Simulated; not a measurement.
## Molecular dynamics, with input and output: CHClFNSi

- system: CHClFNSi, SMILES FC1=N[SiH]1Cl
- method: RKS revPBE-d3bjatm/def2-SVP

The geometry comes from this level: PBE0-D4/def2-TZVP. Figures and captions count atoms from 1; the log counts them from 0 in places.

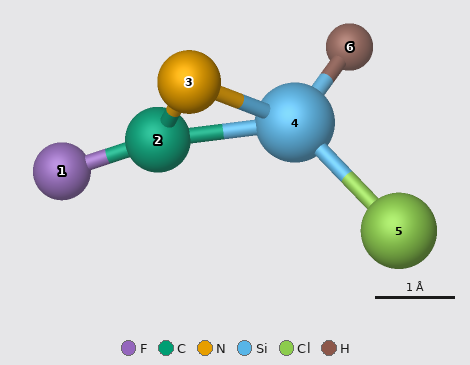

The starting structure (ball-and-stick view, seen at a tilt; atoms are numbered from 1 in the order of the input). Bond lengths as drawn: Cl–Si 2.02 Å, C–F 1.31 Å, C–N 1.27 Å, C–Si 1.76 Å, H–Si 1.47 Å and N–Si 1.77 Å.

## Input
```yaml
crystal:
  periodic: [false, false, false]
  atoms:
    - {symbol: F, position_ang: [0.158303, -2.281341, -0.638720]}
    - {symbol: C, position_ang: [0.216569, -1.043678, -0.212130]}
    - {symbol: N, position_ang: [1.240339, -0.391707, 0.161046]}
    - {symbol: Si, position_ang: [-0.233891, 0.593228, 0.234784]}
    - {symbol: Cl, position_ang: [-0.525653, 2.070235, -1.116453]}
    - {symbol: H, position_ang: [-0.813568, 0.989362, 1.525374]}
basis:
  gaussian: {orbitals: def2-SVP}
hamiltonian: {xc: {name: revPBE}, dispersion: d3bjatm}
md: {timestep: 1 fs, n_steps: 20, ensemble: nvt_nose_hoover, temperature: 1500, initial_velocities: maxwell_boltzmann, seed: 949}
```

Launch command:
```bash
dft run in.yaml --threads 2 --pin off --events-out ev --progress --plain --max-ram 4352MiB
```

## What the program printed
```
Functional definition: revPBE
  name "revPBE"
  cite "Zhang & Yang, Phys. Rev. Lett. 80, 890 (1998) doi:10.1103/PhysRevLett.80.890"
  cite "Perdew, Burke & Ernzerhof, Phys. Rev. Lett. 77, 3865 (1996) doi:10.1103/PhysRevLett.77.3865"
  parameter kappa = 1.245
  parameter beta = 0.06672455060314922
  exchange = pbe_x(kappa = kappa, mu = beta*pi^2/3)
  correlation = pbe_c(beta = beta)
927 factors; their error is unknown
mean field evaluation 1: about -25637.2969 eV, gradient 5.5e1 eV
mean field evaluation 2: about -25572.5252 eV, gradient 1.4e2 eV
mean field evaluation 4: about -25643.8049 eV, gradient 1.1e1 eV
mean field evaluation 8: about -25644.0858 eV, gradient 1.2e-1 eV
mean field evaluation 16: about -25644.0109 eV, gradient 1.4e-3 eV
mean field -25644.01091802 eV, -942.4000191024 hartree, gradient 3.8e-5 eV, S^2 0.000000; 0 other end points of the search recorded, 0 dependent functions left out
the calculation of the forces begins
reference -25644.01094870 eV, -942.4000202297 hartree; 27, 27 occupied and 56, 56 virtual orbitals, 927 factors
md step     0: t =     0.00 fs  T =  1500.0 K  F+E_penalty+E_count = -25644.36161108 eV  E_kin = 0.775560 eV  conserved = -25643.58605108 eV  (29 SCF iters)
these checks for a lower state are left out or cut short: starts, cluster_reference, orbital_swaps, neighbouring_geometries, increment
927 factors; their error is unknown
mean field -25643.99407526 eV, -942.3994001424 hartree, gradient 1.8e-5 eV, S^2 0.000000; 0 other end points of the search recorded, 0 dependent functions left out
[... from here on the field's lines of each further geometry are left out, up to the last ...]
md step     1: t =     1.00 fs  T =  1469.1 K  F+E_penalty+E_count = -25644.34507344 eV  E_kin = 0.759600 eV  conserved = -25643.58547383 eV  (30 SCF iters, 3 dispersion substeps)
md step     2: t =     2.00 fs  T =  1405.2 K  F+E_penalty+E_count = -25644.31175383 eV  E_kin = 0.726529 eV  conserved = -25643.58522879 eV  (30 SCF iters, 3 dispersion substeps)
md step     3: t =     3.00 fs  T =  1316.8 K  F+E_penalty+E_count = -25644.26606023 eV  E_kin = 0.680854 eV  conserved = -25643.58522330 eV  (30 SCF iters, 3 dispersion substeps)
md step     4: t =     4.00 fs  T =  1207.6 K  F+E_penalty+E_count = -25644.20946295 eV  E_kin = 0.624395 eV  conserved = -25643.58511287 eV  (30 SCF iters, 3 dispersion substeps)
md step     5: t =     5.00 fs  T =  1083.3 K  F+E_penalty+E_count = -25644.14478796 eV  E_kin = 0.560121 eV  conserved = -25643.58476033 eV  (30 SCF iters, 3 dispersion substeps)
md step     6: t =     6.00 fs  T =   955.4 K  F+E_penalty+E_count = -25644.07808119 eV  E_kin = 0.493969 eV  conserved = -25643.58427795 eV  (31 SCF iters, 3 dispersion substeps)
md step     7: t =     7.00 fs  T =   838.3 K  F+E_penalty+E_count = -25644.01703953 eV  E_kin = 0.433456 eV  conserved = -25643.58384629 eV  (31 SCF iters, 3 dispersion substeps)
md step     8: t =     8.00 fs  T =   745.0 K  F+E_penalty+E_count = -25643.96838694 eV  E_kin = 0.385182 eV  conserved = -25643.58358890 eV  (31 SCF iters, 3 dispersion substeps)
md step     9: t =     9.00 fs  T =   682.7 K  F+E_penalty+E_count = -25643.93599937 eV  E_kin = 0.352970 eV  conserved = -25643.58355967 eV  (32 SCF iters, 3 dispersion substeps)
md step    10: t =    10.00 fs  T =   651.9 K  F+E_penalty+E_count = -25643.92011395 eV  E_kin = 0.337070 eV  conserved = -25643.58374916 eV  (30 SCF iters, 3 dispersion substeps)
md step    11: t =    11.00 fs  T =   646.9 K  F+E_penalty+E_count = -25643.91762411 eV  E_kin = 0.334484 eV  conserved = -25643.58405416 eV  (30 SCF iters, 3 dispersion substeps)
md step    12: t =    12.00 fs  T =   659.1 K  F+E_penalty+E_count = -25643.92385315 eV  E_kin = 0.340761 eV  conserved = -25643.58425474 eV  (31 SCF iters, 3 dispersion substeps)
md step    13: t =    13.00 fs  T =   683.3 K  F+E_penalty+E_count = -25643.93596170 eV  E_kin = 0.353304 eV  conserved = -25643.58411446 eV  (34 SCF iters, 3 dispersion substeps)
md step    14: t =    14.00 fs  T =   724.0 K  F+E_penalty+E_count = -25643.95620951 eV  E_kin = 0.374341 eV  conserved = -25643.58367431 eV  (33 SCF iters, 3 dispersion substeps)
md step    15: t =    15.00 fs  T =   792.1 K  F+E_penalty+E_count = -25643.99079488 eV  E_kin = 0.409553 eV  conserved = -25643.58346416 eV  (33 SCF iters, 3 dispersion substeps)
md step    16: t =    16.00 fs  T =   891.0 K  F+E_penalty+E_count = -25644.04201448 eV  E_kin = 0.460676 eV  conserved = -25643.58406569 eV  (32 SCF iters, 3 dispersion substeps)
md step    17: t =    17.00 fs  T =  1002.6 K  F+E_penalty+E_count = -25644.10036496 eV  E_kin = 0.518365 eV  conserved = -25643.58533459 eV  (32 SCF iters, 3 dispersion substeps)
md step    18: t =    18.00 fs  T =  1092.0 K  F+E_penalty+E_count = -25644.14698995 eV  E_kin = 0.564584 eV  conserved = -25643.58644999 eV  (29 SCF iters, 3 dispersion substeps)
md step    19: t =    19.00 fs  T =  1128.7 K  F+E_penalty+E_count = -25644.16551653 eV  E_kin = 0.583581 eV  conserved = -25643.58676486 eV  (32 SCF iters, 3 dispersion substeps)
the calculation of the forces begins
reference -25643.80999415 eV, -942.3926352862 hartree; 27, 27 occupied and 56, 56 virtual orbitals, 927 factors
927 factors; their error is unknown
mean field evaluation 192: about -25643.8848 eV, gradient 1.5e-1 eV
mean field -25643.80996334 eV, -942.3926341541 hartree, gradient 2.5e-5 eV, S^2 0.000000; 1 other end points of the search recorded, 0 dependent functions left out
the calculation of the forces begins
reference -25643.80999415 eV, -942.3926352862 hartree; 27, 27 occupied and 56, 56 virtual orbitals, 927 factors
md step    20: t =    20.00 fs  T =  1104.4 K  F+E_penalty+E_count = -25644.15163734 eV  E_kin = 0.571041 eV  conserved = -25643.58624609 eV  (31 SCF iters, 3 dispersion substeps)
```

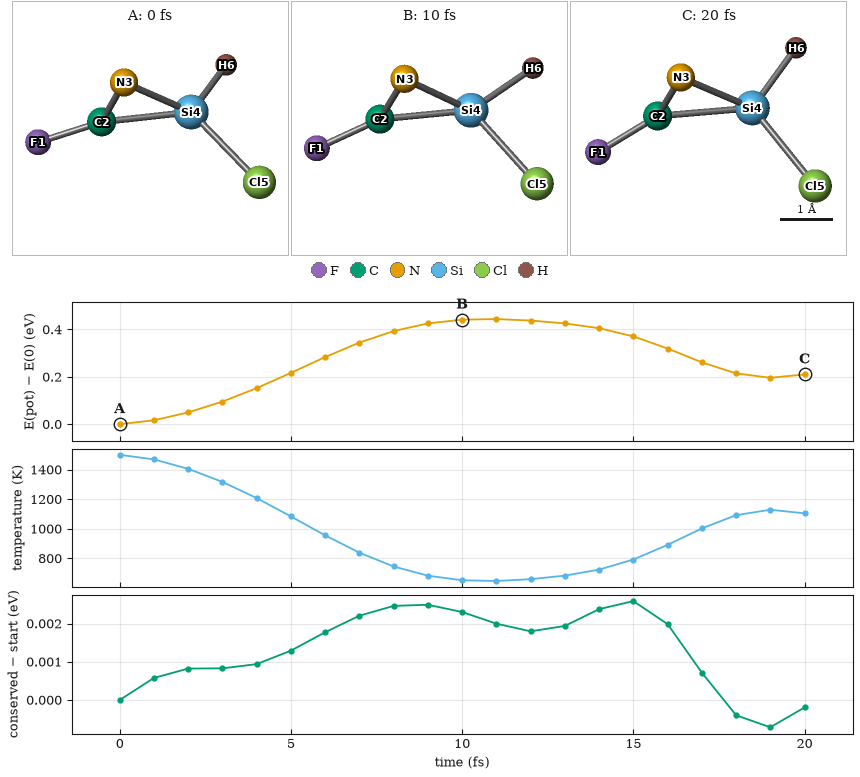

Frames of the molecular dynamics (ball-and-stick, seen at a tilt) above the curves, on which the letters mark them. The trajectory kept here has 21 frames over 20 fs. The temperature starts at 1500 K, ranges from 647 to 1500 K and averages 852 K over the second half. The potential energy ends 0.210 eV above its first value. The conserved quantity stays within 0.0033 eV. After an unweighted best fit of the last frame on the first, the root-mean-square displacement is 0.19 Å.

```
Total energy: -25644.15166814 eV, -942.4051915738 hartree
Atom 0 at     0.093114    -2.245501    -0.798589 Å, force     0.629699     0.933957     1.040117 eV/Å
Atom 1 at     0.305469    -1.076490    -0.112452 Å, force    -1.687914     0.571803    -0.631367 eV/Å
Atom 2 at     1.314716    -0.402612     0.256172 Å, force     0.533307    -0.104232    -0.241597 eV/Å
Atom 3 at    -0.251433     0.639170     0.331342 Å, force     0.554348    -0.921064     0.399559 eV/Å
Atom 4 at    -0.547171     2.021198    -1.183767 Å, force     0.082979    -0.002278     0.118509 eV/Å
Atom 5 at    -0.432228     1.300876     1.706002 Å, force    -0.112419    -0.478186    -0.685221 eV/Å
Dipole moment:    -0.317083     0.170627     0.203140 e Å
```

## Trajectory as extended XYZ (Å, eV, eV/Å), 21 frames, from step=0 to step=20
```
6
Properties=species:S:1:pos:R:3:forces:R:3 step=0 time_fs=0.0 energy=-25644.36161 temperature=1500.0
F     0.1583   -2.2813   -0.6387   -0.1161  -0.8792  -0.3148
C     0.2166   -1.0437   -0.2121   -0.7018  -0.5463  -0.2720
N     1.2403   -0.3917    0.1610    1.7854   0.2525   0.3665
Si   -0.2339    0.5932    0.2348   -0.7727   0.4672   0.4613
Cl   -0.5257    2.0702   -1.1165   -0.0909   0.6129  -0.5627
H    -0.8136    0.9894    1.5254   -0.1039   0.0930   0.3217
6
Properties=species:S:1:pos:R:3:forces:R:3 step=1 time_fs=1.0 energy=-25644.34507 temperature=1469.1
F     0.1537   -2.2831   -0.6493   -0.0368  -0.4109  -0.1200
C     0.2224   -1.0395   -0.2047   -0.9778  -1.1684  -0.4871
N     1.2410   -0.3873    0.1671    2.0427   0.2627   0.4146
Si   -0.2329    0.5916    0.2380   -0.8403   0.7755   0.3327
Cl   -0.5267    2.0667   -1.1174   -0.0616   0.5823  -0.6514
H    -0.7979    1.0797    1.4960   -0.1262  -0.0411   0.5111
6
Properties=species:S:1:pos:R:3:forces:R:3 step=2 time_fs=2.0 energy=-25644.31175 temperature=1405.2
F     0.1490   -2.2851   -0.6600    0.0399   0.0045   0.0648
C     0.2274   -1.0363   -0.1977   -1.1209  -1.6435  -0.6441
N     1.2430   -0.3827    0.1735    2.1444   0.2103   0.4151
Si   -0.2321    0.5903    0.2414   -0.9462   1.1076   0.3711
Cl   -0.5277    2.0634   -1.1186   -0.0377   0.5514  -0.7466
H    -0.7835    1.1697    1.4715   -0.0794  -0.2303   0.5397
6
Properties=species:S:1:pos:R:3:forces:R:3 step=3 time_fs=3.0 energy=-25644.26606 temperature=1316.8
F     0.1444   -2.2870   -0.6707    0.1117   0.3559   0.2334
C     0.2316   -1.0345   -0.1912   -1.1113  -1.9331  -0.7287
N     1.2466   -0.3780    0.1801    2.0665   0.0826   0.3607
Si   -0.2317    0.5893    0.2449   -1.0636   1.4571   0.5362
Cl   -0.5287    2.0602   -1.1199   -0.0201   0.5205  -0.8429
H    -0.7698    1.2574    1.4522    0.0168  -0.4830   0.4413
6
Properties=species:S:1:pos:R:3:forces:R:3 step=4 time_fs=4.0 energy=-25644.20946 temperature=1207.6
F     0.1398   -2.2888   -0.6812    0.1776   0.6408   0.3823
C     0.2348   -1.0341   -0.1852   -0.9554  -2.0245  -0.7380
N     1.2515   -0.3732    0.1870    1.8122  -0.1183   0.2527
Si   -0.2316    0.5888    0.2486   -1.1516   1.7856   0.7496
Cl   -0.5298    2.0572   -1.1215   -0.0090   0.4898  -0.9339
H    -0.7560    1.3406    1.4371    0.1263  -0.7735   0.2873
6
Properties=species:S:1:pos:R:3:forces:R:3 step=5 time_fs=5.0 energy=-25644.14479 temperature=1083.3
F     0.1353   -2.2903   -0.6915    0.2370   0.8619   0.5105
C     0.2373   -1.0354   -0.1799   -0.6841  -1.9283  -0.6799
N     1.2577   -0.3685    0.1941    1.4106  -0.3764   0.1015
Si   -0.2320    0.5890    0.2526   -1.1763   2.0408   0.9383
Cl   -0.5308    2.0543   -1.1234   -0.0041   0.4596  -1.0144
H    -0.7410    1.4163    1.4247    0.2169  -1.0575   0.1440
6
Properties=species:S:1:pos:R:3:forces:R:3 step=6 time_fs=6.0 energy=-25644.07808 temperature=955.4
F     0.1309   -2.2913   -0.7016    0.2901   1.0241   0.6179
C     0.2392   -1.0383   -0.1751   -0.3436  -1.6733  -0.5691
N     1.2649   -0.3641    0.2012    0.9088  -0.6663  -0.0768
Si   -0.2327    0.5898    0.2568   -1.1221   2.1804   1.0579
Cl   -0.5319    2.0515   -1.1255   -0.0043   0.4302  -1.0805
H    -0.7239    1.4819    1.4137    0.2711  -1.2951   0.0505
6
Properties=species:S:1:pos:R:3:forces:R:3 step=7 time_fs=7.0 energy=-25644.01704 temperature=838.3
F     0.1267   -2.2918   -0.7113    0.3374   1.1334   0.7055
C     0.2409   -1.0425   -0.1708    0.0170  -1.2983  -0.4235
N     1.2727   -0.3601    0.2083    0.3605  -0.9602  -0.2649
Si   -0.2338    0.5914    0.2614   -0.9909   2.1841   1.0919
Cl   -0.5329    2.0488   -1.1279   -0.0086   0.4018  -1.1294
H    -0.7042    1.5351    1.4032    0.2847  -1.4608   0.0205
6
Properties=species:S:1:pos:R:3:forces:R:3 step=8 time_fs=8.0 energy=-25643.96839 temperature=745.0
F     0.1226   -2.2917   -0.7207    0.3792   1.1966   0.7745
C     0.2426   -1.0477   -0.1668    0.3556  -0.8454  -0.2606
N     1.2807   -0.3568    0.2152   -0.1844  -1.2341  -0.4474
Si   -0.2353    0.5938    0.2665   -0.7949   2.0503   1.0385
Cl   -0.5339    2.0463   -1.1306   -0.0158   0.3747  -1.1594
H    -0.6817    1.5744    1.3929    0.2604  -1.5420   0.0543
6
Properties=species:S:1:pos:R:3:forces:R:3 step=9 time_fs=9.0 energy=-25643.93600 temperature=682.7
F     0.1188   -2.2910   -0.7297    0.4161   1.2213   0.8268
C     0.2445   -1.0537   -0.1630    0.6422  -0.3553  -0.0955
N     1.2887   -0.3543    0.2218   -0.6863  -1.4706  -0.6128
Si   -0.2370    0.5968    0.2718   -0.5508   1.7887   0.9005
Cl   -0.5350    2.0438   -1.1336   -0.0245   0.3484  -1.1683
H    -0.6568    1.5989    1.3832    0.2033  -1.5326   0.1493
6
Properties=species:S:1:pos:R:3:forces:R:3 step=10 time_fs=10.0 energy=-25643.92011 temperature=651.9
F     0.1151   -2.2897   -0.7383    0.4487   1.2158   0.8649
C     0.2470   -1.0599   -0.1593    0.8590   0.1361   0.0593
N     1.2961   -0.3528    0.2280   -1.1168  -1.6589  -0.7539
Si   -0.2390    0.6005    0.2775   -0.2760   1.4139   0.6796
Cl   -0.5361    2.0415   -1.1370   -0.0334   0.3220  -1.1539
H    -0.6299    1.6087    1.3748    0.1186  -1.4289   0.3039
6
Properties=species:S:1:pos:R:3:forces:R:3 step=11 time_fs=11.0 energy=-25643.91762 temperature=646.9
F     0.1117   -2.2878   -0.7465    0.4775   1.1888   0.8919
C     0.2502   -1.0660   -0.1555    0.9975   0.5975   0.1932
N     1.3028   -0.3525    0.2336   -1.4577  -1.7937  -0.8666
Si   -0.2410    0.6047    0.2834    0.0114   0.9445   0.3788
Cl   -0.5371    2.0392   -1.1406   -0.0412   0.2944  -1.1136
H    -0.6019    1.6049    1.3694    0.0125  -1.2316   0.5163
6
Properties=species:S:1:pos:R:3:forces:R:3 step=12 time_fs=12.0 energy=-25643.92385 temperature=659.1
F     0.1085   -2.2853   -0.7542    0.5035   1.1493   0.9112
C     0.2541   -1.0716   -0.1516    1.0542   1.0024   0.2970
N     1.3085   -0.3534    0.2387   -1.6972  -1.8722  -0.9485
Si   -0.2430    0.6092    0.2894    0.2909   0.4105   0.0106
Cl   -0.5382    2.0370   -1.1446   -0.0464   0.2647  -1.0452
H    -0.5737    1.5892    1.3688   -0.1051  -0.9547   0.7748
6
Properties=species:S:1:pos:R:3:forces:R:3 step=13 time_fs=13.0 energy=-25643.93596 temperature=683.3
F     0.1056   -2.2822   -0.7614    0.5276   1.1057   0.9267
C     0.2590   -1.0764   -0.1474    1.0271   1.3281   0.3620
N     1.3130   -0.3556    0.2431   -1.8272  -1.8922  -0.9979
Si   -0.2449    0.6138    0.2955    0.5382  -0.1371  -0.3883
Cl   -0.5393    2.0349   -1.1489   -0.0476   0.2322  -0.9479
H    -0.5465    1.5644    1.3758   -0.2182  -0.6368   1.0455
6
Properties=species:S:1:pos:R:3:forces:R:3 step=14 time_fs=14.0 energy=-25643.95621 temperature=724.0
F     0.1029   -2.2785   -0.7682    0.5504   1.0647   0.9414
C     0.2646   -1.0801   -0.1430    0.9135   1.5564   0.3800
N     1.3163   -0.3591    0.2468   -1.8416  -1.8504  -1.0127
Si   -0.2467    0.6184    0.3014    0.7270  -0.6231  -0.7475
Cl   -0.5404    2.0328   -1.1534   -0.0436   0.1970  -0.8236
H    -0.5215    1.5335    1.3927   -0.3057  -0.3446   1.2624
6
Properties=species:S:1:pos:R:3:forces:R:3 step=15 time_fs=15.0 energy=-25643.99080 temperature=792.1
F     0.1005   -2.2743   -0.7745    0.5726   1.0308   0.9576
C     0.2710   -1.0826   -0.1382    0.7087   1.6731   0.3444
N     1.3182   -0.3639    0.2499   -1.7351  -1.7417  -0.9897
Si   -0.2482    0.6227    0.3071    0.8362  -0.9683  -0.9722
Cl   -0.5415    2.0308   -1.1581   -0.0338   0.1601  -0.6772
H    -0.4993    1.4993    1.4217   -0.3486  -0.1540   1.3370
6
Properties=species:S:1:pos:R:3:forces:R:3 step=16 time_fs=16.0 energy=-25644.04201 temperature=891.0
F     0.0984   -2.2695   -0.7803    0.5937   1.0054   0.9763
C     0.2779   -1.0838   -0.1332    0.4075   1.6696   0.2508
N     1.3190   -0.3699    0.2522   -1.5037  -1.5602  -0.9252
Si   -0.2494    0.6268    0.3124    0.8609  -1.1302  -0.9845
Cl   -0.5427    2.0288   -1.1631   -0.0181   0.1234  -0.5163
H    -0.4804    1.4636    1.4635   -0.3403  -0.1079   1.1990
6
Properties=species:S:1:pos:R:3:forces:R:3 step=17 time_fs=17.0 energy=-25644.10036 temperature=1002.6
F     0.0966   -2.2643   -0.7857    0.6126   0.9873   0.9967
C     0.2852   -1.0836   -0.1280    0.0067   1.5441   0.0986
N     1.3188   -0.3770    0.2539   -1.1471  -1.3008  -0.8162
Si   -0.2503    0.6304    0.3174    0.8169  -1.1333  -0.7729
Cl   -0.5438    2.0269   -1.1681    0.0029   0.0884  -0.3498
H    -0.4648    1.4268    1.5169   -0.2920  -0.1857   0.8437
6
Properties=species:S:1:pos:R:3:forces:R:3 step=18 time_fs=18.0 energy=-25644.14699 temperature=1092.0
F     0.0951   -2.2585   -0.7905    0.6269   0.9729   1.0164
C     0.2925   -1.0822   -0.1226   -0.4903   1.3039  -0.1076
N     1.3178   -0.3849    0.2551   -0.6722  -0.9634  -0.6618
Si   -0.2509    0.6337    0.3221    0.7333  -1.0524  -0.4038
Cl   -0.5449    2.0250   -1.1733    0.0278   0.0561  -0.1854
H    -0.4520    1.3883    1.5783   -0.2256  -0.3172   0.3423
6
Properties=species:S:1:pos:R:3:forces:R:3 step=19 time_fs=19.0 energy=-25644.16552 temperature=1128.7
F     0.0940   -2.2523   -0.7948    0.6337   0.9571   1.0321
C     0.2994   -1.0797   -0.1174   -1.0671   0.9684  -0.3571
N     1.3163   -0.3936    0.2558   -0.0989  -0.5568  -0.4663
Si   -0.2513    0.6366    0.3267    0.6388  -0.9658   0.0180
Cl   -0.5461    2.0231   -1.1785    0.0551   0.0263  -0.0285
H    -0.4414    1.3466    1.6431   -0.1615  -0.4291  -0.1981
6
Properties=species:S:1:pos:R:3:forces:R:3 step=20 time_fs=20.0 energy=-25644.15164 temperature=1104.4
F     0.0931   -2.2455   -0.7986    0.6297   0.9340   1.0401
C     0.3055   -1.0765   -0.1125   -1.6879   0.5718  -0.6314
N     1.3147   -0.4026    0.2562    0.5333  -0.1042  -0.2416
Si   -0.2514    0.6392    0.3313    0.5543  -0.9211   0.3996
Cl   -0.5472    2.0212   -1.1838    0.0830  -0.0023   0.1185
H    -0.4322    1.3009    1.7060   -0.1124  -0.4782  -0.6852
```

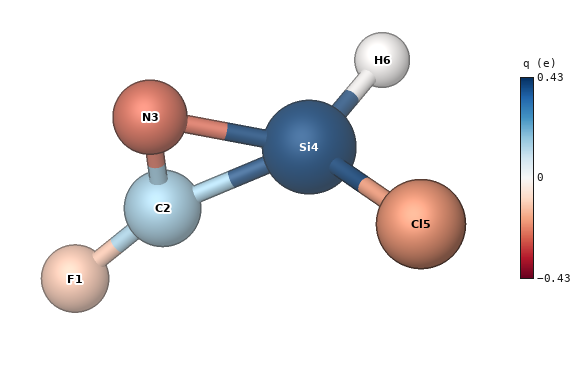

Mulliken charges, as the colour of each atom (ball-and-stick view, seen at a tilt; atoms are numbered from 1 in the order of the input). By element: F −0.14, C +0.16, N −0.24, Si +0.41, Cl −0.18 and H −0.01 e.

## Results in brief

| quantity | value |
| --- | --- |
| outcome | finished |
| mean temperature over the second half | 852 K |
| trajectory | 20 steps, 20 fs |
| ensemble | nvt_nose_hoover |
| temperature in the input | 1500 K |
| time step | 1 fs |
| potential energy (last step) | −25644.1517 eV |
| mean-field energy (last step) | −25643.8100 eV |
| dispersion energy (last step) | −0.3417 eV |
| SCF solution under orbital rotations (last step) | stable |
| largest force (length of the vector) (last step) | 1.891 eV/Å |
| dipole moment (last step) | 1.99 D |
| hardware | 2 threads of Arm Neoverse V1, 23 GiB of memory available, shared host |
| wall time | 28 s (CPU time 53 s) |
| peak memory | 0.37 GiB |

## Notes

So short a trajectory is not equilibrated. The temperature stays far from the 1500 K of the thermostat over the second half: the run isn't equilibrated.
